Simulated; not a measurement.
# Run report: WSi₂, single-point calculation

WSi₂ (slab, 18 atoms in the cell), computed with DFT PBE, scalar-relativistic, plane waves, PAW, no spin polarisation.

The structure derives from an entry of the Crystallography Open Database. It belongs to a series of runs on one base structure; here: the slab alone at its places under the adsorbate. Figures and captions count atoms from 1; the log counts them from 0 in places.

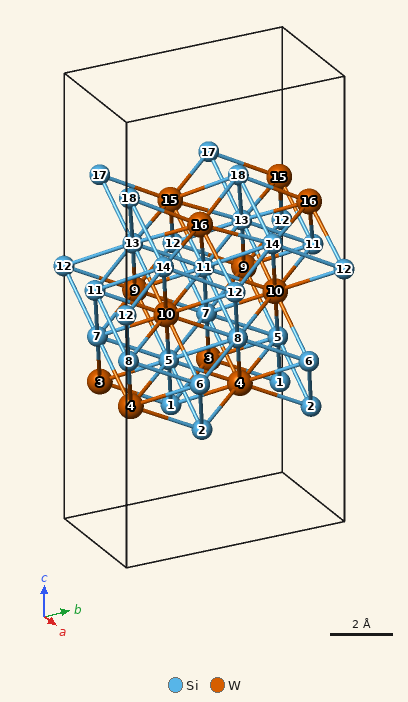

Fig. 1: The structure as given in the input (ball-and-stick view of the 1 × 2 repeat of the cell, with the vacuum cut short, seen slightly off an axis; atoms are numbered from 1 in the order of the input).

### Input file
```yaml
crystal:
  lattice:
    - [6.424, 0.0, 0.0]
    - [-1.606, 4.25474277, 0.0]
    - [0.0, 0.0, 26.8097336215]
  atoms:
    - { symbol: Si, position: [0.214016045, 0.85606419, 0.3170490285] }
    - { symbol: Si, position: [0.714016045, 0.85606419, 0.3170490285] }
    - { symbol: W, position: [0.07123845, 0.28495381, 0.3539935596] }
    - { symbol: W, position: [0.57123845, 0.28495381, 0.3539935596] }
    - { symbol: Si, position: [0.428460855, 0.71384342, 0.3909381004] }
    - { symbol: Si, position: [0.928460855, 0.71384342, 0.3909381004] }
    - { symbol: Si, position: [0.2852545, 0.14101799, 0.4279935763] }
    - { symbol: Si, position: [0.7852545, 0.14101799, 0.4279935763] }
    - { symbol: W, position: [0.1416098132, 0.5675863449, 0.4653644521] }
    - { symbol: W, position: [0.642621971, 0.5679117557, 0.4653552826] }
    - { symbol: Si, position: [0.4977587145, 0.9970687455, 0.5029620087] }
    - { symbol: Si, position: [1.0004049277, 0.9959671997, 0.5029327009] }
    - { symbol: Si, position: [0.355587393, 0.4251382606, 0.5410741562] }
    - { symbol: Si, position: [0.8562682952, 0.4221350071, 0.5422485733] }
    - { symbol: W, position: [0.2126310097, 0.8502321251, 0.5742528266] }
    - { symbol: W, position: [0.709552975, 0.841199752, 0.5741832277] }
    - { symbol: Si, position: [0.0804654656, 0.2791551921, 0.6140291054] }
    - { symbol: Si, position: [0.559727662, 0.2777042964, 0.6144780017] }
basis:
  ecutwfc: 420.0
  fft_grid_basis: typed
kpoints:
  mp_grid: { grid: [5, 6, 1] }
hamiltonian:
  xc: pbe
  pseudopotentials: { kind: paw }
scf:
  occupations: { method: gaussian, width: 0.1 }
output:
  forces: true
  eigenvalues: true
  write_density: true
  volumetric_format: npy
efield:
  axis: 3
  dipole_correction: true
  ramp_width: 0.04
```

Run on 4 threads of Arm Neoverse V2, 24 GiB of memory available, shared host.

Launched with:
```bash
dft run input.yaml --threads 4 --pin off --max-ram 8847MiB --backend cpu --events-out ev --progress --plain --runs-dir out
```

### What the program printed
```
Engine: dft, aarch64-unknown-linux-gnu
Pseudopotentials: kind: paw
Pseudopotential: Si, paw, valence charge 4, recommended cutoff 420 eV (normal), Si.paw
Pseudopotential: W, paw, valence charge 14, recommended cutoff 420 eV (normal), W.paw
Functional definition: PBE
  parameter kappa = 0.804
  parameter beta = 0.06672455060314922
  exchange = pbe_x(kappa = kappa, mu = beta*pi^2/3)
  correlation = pbe_c(beta = beta)
Crystal: 18 atoms, lattice volume = 732.776 Å³
Basis set: ecut = 420 eV, 14391 PW (Γ), exchange–correlation on 90×64×360 points (8 copies of the dense FFT grid, shifted against one another)
Bands: 84, of which v1, the nominal top of the filled ones, is band 66 counted from 1 (65 counted from 0)
Symmetry: 1 space group operations
Space group: P1 (ITA 1), of the structure as read, at distance tolerance 9.0e-5 Å
k-points: 16 of 30 (time reversal used)
Non-local potential: Si, projectors of the file, l = 0: 2, l = 1: 2, l = 2: 2
Non-local potential: W, projectors of the file, l = 0: 3, l = 1: 2, l = 2: 2, l = 3: 1
PAW form: soft (Blöchl's): semilocal exchange-correlation on the pseudo side does not see the compensation charge
PAW one-centre angular grid: Si, 110 points (default); XC on 64 Gauss nodes
PAW one-centre angular grid: W, 590 points (default); XC on 64 Gauss nodes
Initial density: superposition of atomic densities (neutral atoms: chi_scale 0, normalization atom), corrected by the library's trained network
Initial wavefunctions: pseudopotential atomic-orbital guess
Functional: x = pbe(κ = 0.804, μ = 0.2195149727645171), c = pbe(β = 0.06672455060314922)
SCF iter   1: F=—  HF=-69937.299545 eV  |F-HF|=—  |Δ(HF+E_count)|=         —  Δρ=4.37e-3  dr2=3.37e-1  ethr=1.77e-3  p=-0.006 e·Å  D=-1.48e-3 V/Å  ΔV_dip=0.04 eV  dr2_dipole=3.27e-2  V_vac-E_F(+/−)=4.85/4.81 eV  ⟨swp⟩=10.6  Hψ=7886  notcnv=0  defer=18
efield: sawtooth ramp at fractional position 0.9458 (placed from the atoms, in the widest stretch of the axis that holds none; the zero of the levels goes with the place), width 0.0400; the density the first Hamiltonian is built on has a dipole p = -0.006 e·Å; the dipole correction subtracts the counter field D = -1.48e-3 V/Å, which shifts the + side's vacuum level by +0.04 eV against the − side's; the planar-averaged density in the ramp window peaks in size at 6.1e-6 e/Å³
preconditioner: auto → LDOS  [metal: Δε(μ)=0.013 eV  Ē_g=6.635 eV  σ=0.100 eV  W_gap=0.07  n_scr=98 (ndim 8)  ℏωp=12.6 eV  f_vac=0.570  D(μ)=9.48/eV (n_scr^D=42)  β→1.0]
SCF iter   2: F=—  HF=-69937.277936 eV  |F-HF|=—  |Δ(HF+E_count)|=   2.16e-2  Δρ=1.92e-3  dr2=6.55e-2  ethr=2.56e-4  p=-0.004 e·Å  D=-1.04e-3 V/Å  ΔV_dip=0.03 eV  dr2_dipole=1.54e-7  V_vac-E_F(+/−)=5.06/5.03 eV  ⟨swp⟩=2.0  Hψ=2207  notcnv=0  defer=166
SCF iter   3: F=—  HF=-69937.267153 eV  |F-HF|=—  |Δ(HF+E_count)|=   1.08e-2  Δρ=5.80e-4  dr2=7.20e-3  ethr=4.96e-5  p=-0.002 e·Å  D=-4.28e-4 V/Å  ΔV_dip=0.01 eV  dr2_dipole=7.89e-5  V_vac-E_F(+/−)=5.02/5.01 eV  ⟨swp⟩=3.1  Hψ=2461  notcnv=0  defer=166
SCF iter   4: F=—  HF=-69937.265723 eV  |F-HF|=—  |Δ(HF+E_count)|=   1.43e-3  Δρ=1.48e-4  dr2=3.17e-4  ethr=5.46e-6  p=-0.001 e·Å  D=-3.07e-4 V/Å  ΔV_dip=0.01 eV  dr2_dipole=2.20e-6  V_vac-E_F(+/−)=5.03/5.03 eV  ⟨swp⟩=2.6  Hψ=2138  notcnv=0  defer=166
SCF iter   5: F=—  HF=-69937.265733 eV  |F-HF|=—  |Δ(HF+E_count)|=   1.09e-5  Δρ=4.23e-5  dr2=2.11e-5  ethr=2.40e-7  p=-0.001 e·Å  D=-2.70e-4 V/Å  ΔV_dip=0.01 eV  dr2_dipole=1.63e-7  V_vac-E_F(+/−)=5.04/5.03 eV  ⟨swp⟩=2.9  Hψ=2582  notcnv=0  defer=166
SCF iter   6: F=—  HF=-69937.265563 eV  |F-HF|=—  |Δ(HF+E_count)|=   1.71e-4  Δρ=1.35e-5  dr2=3.21e-6  ethr=1.60e-8  p=-0.001 e·Å  D=-2.35e-4 V/Å  ΔV_dip=0.01 eV  dr2_dipole=8.90e-8  V_vac-E_F(+/−)=5.04/5.03 eV  ⟨swp⟩=2.2  Hψ=2161  notcnv=0  defer=69
SCF iter   7: F=—  HF=-69937.265564 eV  |F-HF|=—  |Δ(HF+E_count)|=   1.09e-6  Δρ=3.97e-6  dr2=1.98e-7  ethr=2.44e-9  p=-0.001 e·Å  D=-2.28e-4 V/Å  ΔV_dip=0.01 eV  dr2_dipole=1.43e-9  V_vac-E_F(+/−)=5.04/5.03 eV  ⟨swp⟩=2.9  Hψ=2624  notcnv=0  defer=69
SCF iter   8: F=-69937.265564 eV  HF=-69937.265564 eV  |F-HF|=1.03e-7  |Δ(HF+E_count)|=   2.54e-7  Δρ=1.54e-6  dr2=2.15e-8  ethr=7.58e-11  p=-0.001 e·Å  D=-2.25e-4 V/Å  ΔV_dip=0.01 eV  dr2_dipole=1.66e-10  V_vac-E_F(+/−)=5.04/5.03 eV  ⟨swp⟩=20.7  Hψ=8056  notcnv=0
SCF 1 converged in 8 iterations: F = -69937.265564 eV  dr2 = 2.15e-8
  greatest PAW one-centre occupation: 1.000 electrons in one spin orbital (limit 2), on the W atom at site 3 (counted from 0), in its partial waves of l = 0
```

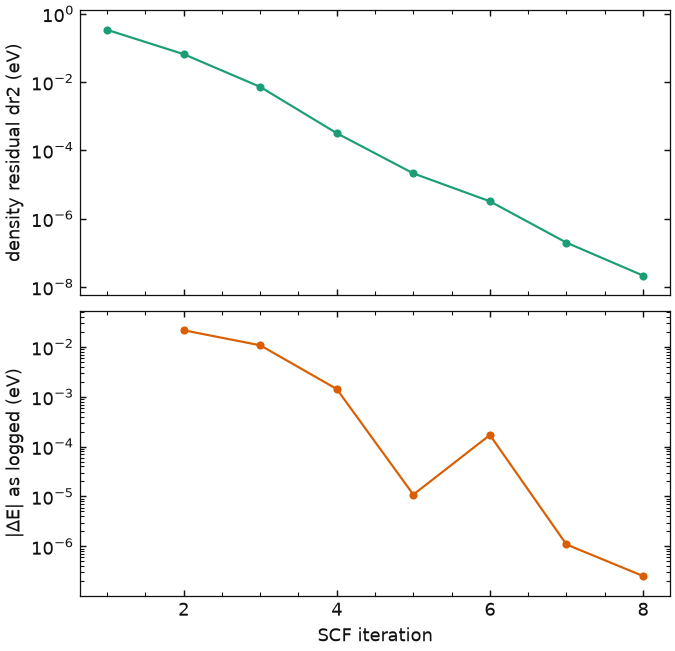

Fig. 2: Convergence of the self-consistent field: density residual dr2 and size of the energy change against the SCF iteration. The residual falls at every step.

```
SCF converged after 8 iterations
Free energy (F): -69937.265564 eV
Harris-Foulkes:  -69937.265564 eV  (|F-HF|=1.03e-7)
Internal energy: -69937.216938 eV  (E = F + TS)
E sigma→0 (E₀):  -69937.241251 eV
Entropy (-TS):   -0.048626 eV (-2.701 meV/atom)
Fermi energy:    2.021872 eV
Dipole field:    D = -0.000234 V/Å  (p = -0.000946 e·Å, saw-weighted, corrected)
Work function:   Φ+ = 5.0389 eV   Φ− = 5.0326 eV
Levels:          The Fermi level and band energies are counted from a zero that moves with the ramp; work functions are not
--- Per-component energies (eV) ---
  E_band       = -2321.185958
  E_kinetic    = 3203.534821
  E_local      = -122052.155770  (includes V_loc(G=0)·N_el)
  E_nonlocal   = 306.376570
  E_hartree    = 59502.544253
  E_xc         = -2271.547109
  E_vxc        = -2004.177793  (∫ρ·V_xc dr)
  E_paw        = -57526.827075  (= ΣΔE_a)
  E_vpaw       = -779.849280  (= ΣTr[D̂ρ^β])
  E_aug_tail   = -0.000339  (compensation charges beyond the density's cutoff)
  E_efield     = 0.000000  (sawtooth field / dipole correction)
  E_vefield    = -0.000639  (∫n·V_field dr)
  E_ewald      = 48900.857711
  E_smearing   = -0.048626  (= −TS)
  E_closure    = -0.000000  (closes the sum)
  Σ components = -69937.265564   (vs F -69937.265564, Δ=0.00e0)
--- Forces (eV/Å), atoms counted from 1 ---
  atom   1  Si     0.00954719     0.23337453     0.42493499
  atom   2  Si     0.00329562     0.23847063     0.42734234
  atom   3  W      0.00368242     0.01515782     0.83249586
  atom   4  W      0.01104473     0.00472607     0.83538536
  atom   5  Si    -0.00060302    -0.27113144    -0.78587668
  atom   6  Si    -0.00792321    -0.26648754    -0.79869478
  atom   7  Si    -0.00083809     0.01730560    -0.44339062
  atom   8  Si    -0.00648769     0.00869326    -0.38993136
  atom   9  W      0.01852596     0.01768127    -0.13678286
  atom  10  W     -0.04112226     0.02224474    -0.10249769
  atom  11  Si     0.15719731     0.00187833     0.14327915
  atom  12  Si    -0.15615619    -0.00634382     0.16317934
  atom  13  Si     0.05991138     0.01430060     0.24762320
  atom  14  Si    -0.04649981    -0.06726540     0.34037366
  atom  15  W     -0.04756312    -0.05864297     0.15383052
  atom  16  W      0.05941156     0.68276510     0.18932776
  atom  17  Si    -0.29614342    -0.33435837    -0.51487513
  atom  18  Si     0.28072060    -0.25237767    -0.58570304
  max |Σ_I F_I| component: 2.00e-5 eV/Å
--- Band table (eV; the first three rows and the last of 16) ---
  k-point 0: bands = ["-71.4732", "-71.4619", "-71.4238", "-71.4167", "-71.3713", "-71.3507", "-35.9192", "-35.8749", "-35.8475", "-35.7793", "-35.7595", "-35.7553", "-35.7477", "-35.7275", "-35.7232", "-35.7116", "-35.7049", "-35.6835", "-35.6395", "-35.6212", "-35.6079", "-35.5845", "-35.5603", "-35.5229", "-10.9010", "-9.6121", "-7.8248", "-7.1175", "-7.0630", "-6.7236", "-5.9810", "-5.6828", "-5.0853", "-4.3187", "-3.7302", "-3.3162", "-3.2541", "-3.0807", "-3.0670", "-2.7668", "-2.4191", "-2.3283", "-1.9890", "-1.7628", "-1.1664", "-0.9202", "-0.7043", "-0.4780", "-0.4472", "-0.3278", "-0.2418", "-0.1780", "-0.1204", "-0.0655", "0.0744", "0.2463", "0.2866", "0.7419", "0.9755", "1.1443", "1.1511", "1.3529", "1.4924", "1.7726", "2.0012", "2.0218", "2.0827", "3.1500", "3.5769", "3.7713", "3.7876", "4.4278", "4.5712", "4.9807", "5.0306", "5.2403", "5.2526", "5.4765", "5.5644", "5.6656", "5.7866", "5.9064", "6.1425", "6.3693"]
  k-point 1: bands = ["-71.4732", "-71.4619", "-71.4238", "-71.4167", "-71.3712", "-71.3507", "-35.9192", "-35.8748", "-35.8475", "-35.7794", "-35.7593", "-35.7555", "-35.7494", "-35.7275", "-35.7232", "-35.7117", "-35.7053", "-35.6835", "-35.6415", "-35.6212", "-35.6097", "-35.5847", "-35.5604", "-35.5230", "-10.6440", "-9.3793", "-7.6083", "-7.3831", "-6.8571", "-6.4931", "-5.7924", "-5.7081", "-5.2535", "-5.2222", "-4.3497", "-4.2836", "-3.7941", "-3.1129", "-2.9005", "-2.7192", "-2.1212", "-2.0524", "-1.3683", "-1.1442", "-0.9682", "-0.8695", "-0.6027", "-0.4808", "-0.2953", "-0.1421", "0.0024", "0.0142", "0.1136", "0.1469", "0.2340", "0.2666", "0.2945", "0.5143", "0.7913", "0.9548", "0.9730", "1.0909", "1.1573", "1.7964", "1.9030", "2.1629", "2.3708", "3.1492", "3.4589", "3.6623", "3.7530", "4.0918", "4.1832", "4.7078", "4.7441", "4.9932", "5.1018", "5.4394", "5.4868", "5.6489", "5.7688", "5.7767", "5.9174", "5.9470"]
  k-point 2: bands = ["-71.4732", "-71.4619", "-71.4237", "-71.4167", "-71.3712", "-71.3507", "-35.9192", "-35.8748", "-35.8476", "-35.7793", "-35.7589", "-35.7559", "-35.7532", "-35.7276", "-35.7231", "-35.7120", "-35.7060", "-35.6836", "-35.6455", "-35.6213", "-35.6132", "-35.5850", "-35.5607", "-35.5233", "-9.9143", "-8.7664", "-7.3850", "-7.3148", "-6.8577", "-6.7241", "-6.4890", "-5.7825", "-5.6176", "-5.3198", "-5.2436", "-4.3468", "-3.7943", "-3.3100", "-2.9125", "-2.7212", "-2.5310", "-2.1212", "-1.3692", "-1.1827", "-1.0223", "-0.8705", "-0.4857", "-0.2939", "-0.0870", "-0.0199", "0.0280", "0.1366", "0.2034", "0.2354", "0.2693", "0.3315", "0.5270", "0.7602", "0.8314", "1.0805", "1.1233", "1.1827", "1.5438", "1.9034", "1.9765", "2.1645", "2.4643", "2.8551", "3.1979", "3.3246", "3.4669", "3.7473", "4.0935", "4.1658", "4.4742", "4.7310", "4.7845", "5.0999", "5.2558", "5.3947", "5.4887", "5.6519", "5.9401", "6.0305"]
  k-point 15: bands = ["-71.4720", "-71.4631", "-71.4213", "-71.4191", "-71.3707", "-71.3513", "-35.8661", "-35.8566", "-35.8487", "-35.7844", "-35.7720", "-35.7653", "-35.7421", "-35.7345", "-35.7001", "-35.6898", "-35.6889", "-35.6556", "-35.6334", "-35.6299", "-35.6282", "-35.6048", "-35.5922", "-35.5891", "-10.2507", "-9.0367", "-8.7787", "-7.7762", "-7.2090", "-6.5038", "-5.7948", "-5.4586", "-4.8807", "-4.3901", "-4.2288", "-3.5292", "-3.1642", "-3.0282", "-2.4931", "-2.3282", "-2.2735", "-1.7488", "-1.6742", "-1.5538", "-1.5318", "-1.3148", "-0.7109", "-0.5123", "-0.4867", "-0.4430", "-0.2300", "-0.0013", "0.0037", "0.0273", "0.1841", "0.3334", "0.4189", "0.5205", "0.6779", "0.8552", "0.9672", "1.0697", "1.2468", "1.3774", "1.6108", "1.6819", "1.9655", "1.9899", "3.2735", "3.6978", "4.0965", "4.1995", "4.3560", "4.5612", "4.7570", "4.8672", "5.0619", "5.0956", "5.5256", "5.5835", "5.6701", "5.8037", "5.9797", "6.0917"]
```

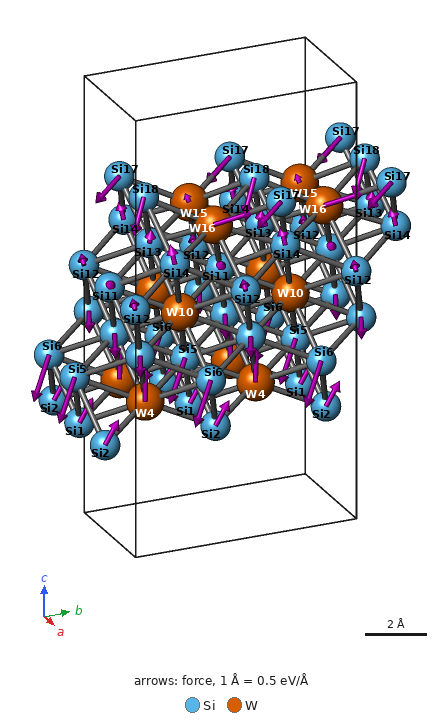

Fig. 3: Forces on the atoms as pink arrows (ball-and-stick view of the 1 × 2 repeat of the cell, with the vacuum cut short, seen slightly off an axis; bonded neighbours outside the cell are drawn too; atoms are numbered from 1 in the order of the input). The largest act on Si6 (0.84 eV/Å); W4 (0.84 eV/Å); W3 (0.83 eV/Å); Si5 (0.83 eV/Å), among others. The geometry is not a stationary point of this energy.

### Summary

```tsv
quantity	value
outcome	converged
electrons treated	132
free energy	−69937.2656 eV
work function, top face	5.04 eV
work function, bottom face	5.03 eV
Fermi energy	2.022 eV
gap on the k-point mesh	none (metallic)
work function (upper face)	5.04 eV
largest force (length of the vector)	0.842 eV/Å
wall time	27 s (CPU time 1.7 min)
peak memory	1.8 GiB
```

### Remarks

Spin–orbit coupling is left out, which matters for W.
